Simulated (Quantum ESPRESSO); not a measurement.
# Counting the atoms in a cell of Ag₂O

Ag₂O, cubic, space group Pn3̄m (No. 224), with a = 4.640 Å. Cell and atoms were relaxed with LDA in Quantum ESPRESSO.

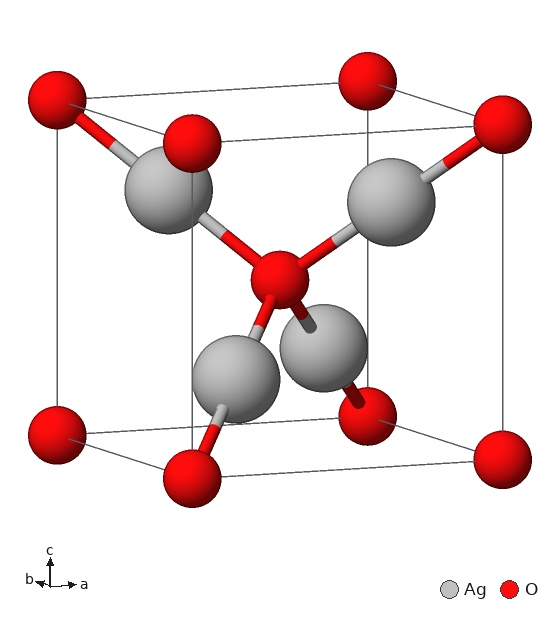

An atom on a face belongs half to this cell, one on an edge a quarter and one at a corner an eighth, since the neighbouring cells share it. That gives:

| element | place | drawn | share of each | atoms |
| --- | --- | --- | --- | --- |
| Ag | inside | 4 | 1 | 4 |
| O | at a corner | 8 | 1/8 | 1 |
| O | inside | 1 | 1 | 1 |

So the cell holds 4 Ag and 2 O, which is two formula units of Ag₂O.

Its volume is 99.88 Å³ and the atoms in it weigh 463.47 u, so the density is 463.47 × 1.6605 / 99.88 = 7.71 g/cm³.

Run time: 1.7 min on 8 MPI ranks of Arm Neoverse N1, shared host (Quantum ESPRESSO's pw.x, cell relaxation, LDA, Ag2O, 6 atoms, k-mesh 6×6×6, cutoff 612.3 eV).

[This study's Quantum ESPRESSO runs used version 7.5.]
